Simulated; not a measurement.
Field-gradient calculation, with input and output: SrYSi4N7 (part 1 of 2)

- system: SrYSi4N7 (P6₃mc, 26 atoms in the cell)
- method: DFT, PBE, plane-wave PAW, default files, scalar-relativistic, no spin polarisation

The structure derives from an entry of the Crystallography Open Database. Figures and captions count atoms from 1; the log counts them from 0 in places.

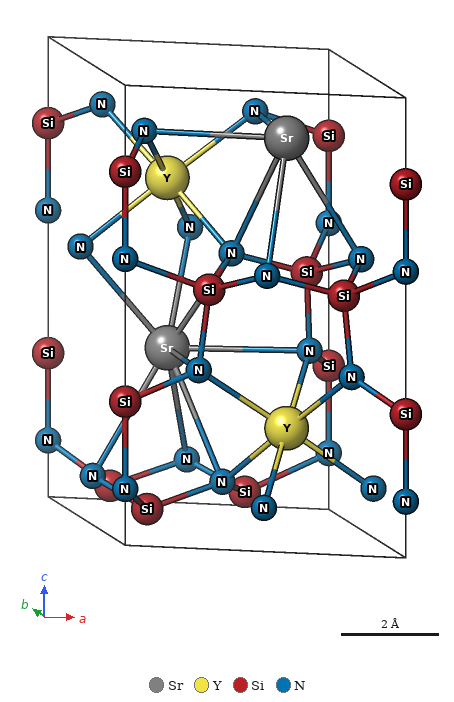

The structure (ball-and-stick view of the cell of the calculation, seen slightly off an axis).

**Results in brief**

- outcome: converged
- space group (tolerance 0.01 Å): P6₃mc (186)
- electrons treated: 144
- free energy: −25280.1246 eV
- Fermi energy: 11.514 eV
- gap on the k-point mesh: 2.99 eV
- pressure: 9.05 GPa
- field gradient V_zz (10²¹ V/m²): Sr −0.25, Sr −0.25, Y −0.49, Y −0.49, Si 5.63, Si 5.63, Si 5.63, Si 5.63 (the first 8 of 26 sites)
- largest force (length of the vector): 0.798 eV/Å
- hardware: 1 thread of an x86-64 CPU, shared host
- wall time: 31 s
- peak memory: 0.73 GiB

**Notes**

Warnings of the run: the field gradients leave out spin–orbit coupling. The cell is under a pressure of 9.0 GPa at this level, so it is not at its equilibrium volume.

**Input**
```yaml
crystal:
  lattice:
    - [5.997, 0.0, 0.0]
    - [-2.9985, 5.1935543465, 0.0]
    - [0.0, 0.0, 9.659]
  atoms:
    - { symbol: Sr, position: [0.3333333333, 0.6666666667, 0.3682] }
    - { symbol: Sr, position: [0.6666666667, 0.3333333333, 0.8682] }
    - { symbol: "Y", position: [0.3333333333, 0.6666666667, 0.7377] }
    - { symbol: "Y", position: [0.6666666667, 0.3333333333, 0.2377] }
    - { symbol: Si, position: [0.1735, 0.347, 0.0469] }
    - { symbol: Si, position: [0.8265, 0.1735, 0.5469] }
    - { symbol: Si, position: [0.653, 0.8265, 0.0469] }
    - { symbol: Si, position: [0.8265, 0.653, 0.5469] }
    - { symbol: Si, position: [0.1735, 0.8265, 0.0469] }
    - { symbol: Si, position: [0.347, 0.1735, 0.5469] }
    - { symbol: Si, position: [0.0, 0.0, 0.3122] }
    - { symbol: Si, position: [0.0, 0.0, 0.8122] }
    - { symbol: "N", position: [0.0254, 0.5127, 0.0974] }
    - { symbol: "N", position: [0.5127, 0.0254, 0.5974] }
    - { symbol: "N", position: [0.4873, 0.5127, 0.0974] }
    - { symbol: "N", position: [0.9746, 0.4873, 0.5974] }
    - { symbol: "N", position: [0.4873, 0.9746, 0.0974] }
    - { symbol: "N", position: [0.5127, 0.4873, 0.5974] }
    - { symbol: "N", position: [0.0, 0.0, 0.1225] }
    - { symbol: "N", position: [0.0, 0.0, 0.6225] }
    - { symbol: "N", position: [0.8482, 0.6964, 0.3731] }
    - { symbol: "N", position: [0.1518, 0.8482, 0.8731] }
    - { symbol: "N", position: [0.3036, 0.1518, 0.3731] }
    - { symbol: "N", position: [0.1518, 0.3036, 0.8731] }
    - { symbol: "N", position: [0.8482, 0.1518, 0.3731] }
    - { symbol: "N", position: [0.6964, 0.8482, 0.8731] }
kpoints:
  mp_grid: { grid: [5, 5, 3] }
scf:
  occupations: { method: fermi_dirac, width: 0.02 }
hamiltonian:
  xc: pbe
  pseudopotentials: { kind: paw }
output:
  forces: true
  stress: true
  populations: true
  efg:
    quadrupole_moments_barn: { Sr: 0.305, "N": 0.02044 }
    contact_densities: true
```

Launched with:
```bash
dft run input.yaml --threads 1 --pin off --max-ram 2560MiB --backend cpu --events-out ev --progress --plain --runs-dir out
```

**What the program printed**
```
Sr, Y: output.efg is read without spin–orbit coupling, which moves field gradients at and beside such atoms by some per cent and up to a factor of two; PAW files take it under magnetization.noncollinear and magnetization.spin_orbit
Engine: dft, x86_64-unknown-linux-gnu
Pseudopotentials: kind: paw
Pseudopotential: Sr, paw, valence charge 10, recommended cutoff 420 eV (normal), Sr.paw
Pseudopotential: Y, paw, valence charge 11, recommended cutoff 420 eV (normal), Y.paw
Pseudopotential: Si, paw, valence charge 4, recommended cutoff 420 eV (normal), Si.paw
Pseudopotential: N, paw, valence charge 5, recommended cutoff 420 eV (normal), N.paw
Functional definition: PBE
  parameter kappa = 0.804
  parameter beta = 0.06672455060314922
  exchange = pbe_x(kappa = kappa, mu = beta*pi^2/3)
  correlation = pbe_c(beta = beta)
Crystal: 26 atoms, lattice volume = 300.837 Å³
Basis set: ecut = 420 eV, 5823 PW (Γ), exchange–correlation on 90×90×144 points (8 copies of the dense FFT grid, shifted against one another)
Bands: 98, of which v1, the nominal top of the filled ones, is band 72 counted from 1 (71 counted from 0)
Symmetry: 12 space group operations
Space group: P63mc (ITA 186), of the structure as read, at distance tolerance 6.7e-5 Å
k-points: 10 of 75 (time reversal used)
Non-local potential: Sr, projectors of the file, l = 0: 3, l = 1: 2, l = 2: 2
Non-local potential: Y, projectors of the file, l = 0: 3, l = 1: 2, l = 2: 2, l = 3: 1
Non-local potential: Si, projectors of the file, l = 0: 2, l = 1: 2, l = 2: 2
Non-local potential: N, projectors of the file, l = 0: 2, l = 1: 2, l = 2: 1
PAW form: soft (Blöchl's): semilocal exchange-correlation on the pseudo side does not see the compensation charge
PAW one-centre angular grid: Sr, 110 points (default); XC on 64 Gauss nodes
PAW one-centre angular grid: Y, 590 points (default); XC on 64 Gauss nodes
PAW one-centre angular grid: Si, 110 points (default); XC on 64 Gauss nodes
PAW one-centre angular grid: N, 110 points (default); XC on 64 Gauss nodes
Initial density: superposition of atomic densities (neutral atoms: chi_scale 0, normalization atom), corrected by the library's trained network
Initial wavefunctions: pseudopotential atomic-orbital guess
Functional: x = pbe(κ = 0.804, μ = 0.2195149727645171), c = pbe(β = 0.06672455060314922)
SCF iter   1: F=—  HF=-25280.135571 eV  |F-HF|=—  |Δ(HF+E_count)|=         —  Δρ=3.14e-3  dr2=4.60e-2  ethr=1.77e-3  ⟨swp⟩=8.2  Hψ=5371  notcnv=0  defer=58
preconditioner: auto → Resta (q_TF=auto, 2.413 Å⁻¹)  ε∞=4.0  [insulator: Δε(μ)=3.038 eV  Ē_g=14.419 eV  σ=0.020 eV  W_gap=1.00  n_scr=66 (ndim 8)  ℏωp=25.0 eV  f_vac=0.000  D(μ)=0.00/eV (n_scr^D=0)  ε∞_Penn≈4.0]
SCF iter   2: F=—  HF=-25280.126113 eV  |F-HF|=—  |Δ(HF+E_count)|=   9.46e-3  Δρ=1.56e-3  dr2=8.92e-3  ethr=3.19e-5  ⟨swp⟩=2.1  Hψ=1579  notcnv=0  defer=198
SCF iter   3: F=—  HF=-25280.124377 eV  |F-HF|=—  |Δ(HF+E_count)|=   1.74e-3  Δρ=5.76e-4  dr2=2.24e-3  ethr=6.20e-6  ⟨swp⟩=2.6  Hψ=1325  notcnv=0  defer=198
SCF iter   4: F=—  HF=-25280.123793 eV  |F-HF|=—  |Δ(HF+E_count)|=   5.85e-4  Δρ=1.97e-4  dr2=1.04e-4  ethr=1.56e-6  ⟨swp⟩=2.0  Hψ=1298  notcnv=0  defer=198
SCF iter   5: F=—  HF=-25280.123790 eV  |F-HF|=—  |Δ(HF+E_count)|=   2.60e-6  Δρ=7.61e-5  dr2=1.31e-5  ethr=7.21e-8  ⟨swp⟩=2.0  Hψ=1328  notcnv=0  defer=198
SCF iter   6: F=—  HF=-25280.124598 eV  |F-HF|=—  |Δ(HF+E_count)|=   8.08e-4  Δρ=1.48e-5  dr2=5.90e-7  ethr=9.13e-9  ⟨swp⟩=2.0  Hψ=1385  notcnv=0  defer=198
SCF iter   7: F=-25280.124598 eV  HF=-25280.124598 eV  |F-HF|=4.81e-8  |Δ(HF+E_count)|=   1.99e-7  Δρ=5.82e-6  dr2=9.55e-8  ethr=6.94e-11  ⟨swp⟩=14.1  Hψ=5521  notcnv=0
SCF 1 converged in 7 iterations: F = -25280.124598 eV  dr2 = 9.55e-8
  greatest PAW one-centre occupation: 0.994 electrons in one spin orbital (limit 2), on the Y atom at site 3 (counted from 0), in its partial waves of l = 0
SCF converged after 7 iterations
Free energy (F): -25280.124598 eV
Harris-Foulkes:  -25280.124598 eV  (|F-HF|=4.81e-8)
Internal energy: -25280.124598 eV  (E = F + TS)
E sigma→0 (E₀):  -25280.124598 eV
Fermi energy:    11.514198 eV
--- Per-component energies (eV) ---
  E_band       = -30.681173
  E_kinetic    = 3360.368291
  E_local      = -5069.664841  (includes V_loc(G=0)·N_el)
  E_nonlocal   = 1338.046453
  E_hartree    = 1517.969402
  E_xc         = -2011.275629
  E_vxc        = -2212.661805  (∫ρ·V_xc dr)
  E_paw        = -16930.779121  (= ΣΔE_a)
  E_vpaw       = -482.704242  (= ΣTr[D̂ρ^β])
  E_aug_tail   = 0.001430  (compensation charges beyond the density's cutoff)
  E_ewald      = -7484.790584
  E_smearing   = -0.000000  (= −TS)
  E_closure    = -0.000000  (closes the sum)
  Σ components = -25280.124598   (vs F -25280.124598, Δ=0.00e0)
--- Forces (eV/Å), atoms counted from 1 ---
  atom   1  Sr     0.00000000    -0.00000000    -0.09301353
  atom   2  Sr    -0.00000000     0.00000000    -0.09301353
  atom   3  Y      0.00000000    -0.00000000    -0.05850459
  atom   4  Y      0.00000000    -0.00000000    -0.05850459
  atom   5  Si    -0.00000000    -0.17419911    -0.01805200
  atom   6  Si     0.15086086    -0.08709956    -0.01805200
  atom   7  Si     0.15086086     0.08709956    -0.01805200
  atom   8  Si     0.00000000     0.17419911    -0.01805200
  atom   9  Si    -0.15086086     0.08709956    -0.01805200
  atom  10  Si    -0.15086086    -0.08709956    -0.01805200
  atom  11  Si    -0.00000000    -0.00000000    -0.10682784
  atom  12  Si    -0.00000000     0.00000000    -0.10682784
  atom  13  N     -0.56095436    -0.32386715     0.46542841
  atom  14  N     -0.00000000    -0.64773430     0.46542841
  atom  15  N      0.56095436    -0.32386715     0.46542841
  atom  16  N      0.56095436     0.32386715     0.46542841
  atom  17  N     -0.00000000     0.64773430     0.46542841
  atom  18  N     -0.56095436     0.32386715     0.46542841
  atom  19  N     -0.00000000     0.00000000    -0.09952457
  atom  20  N      0.00000000    -0.00000000    -0.09952457
  atom  21  N      0.00000000    -0.56241843    -0.32810433
  atom  22  N      0.48706865    -0.28120921    -0.32810433
  atom  23  N      0.48706865     0.28120921    -0.32810433
  atom  24  N      0.00000000     0.56241843    -0.32810433
  atom  25  N     -0.48706865     0.28120921    -0.32810433
  atom  26  N     -0.48706865    -0.28120921    -0.32810433
  max |Σ_I F_I| component: 1.09e-4 eV/Å
--- Stress (GPa, compression-positive) ---
        8.122197       0.000000      -0.000000
        0.000000       8.122197       0.000000
       -0.000000       0.000000      10.901281
  P = ⅓ Tr σ = 9.0486 GPa (90.486 kbar)
```
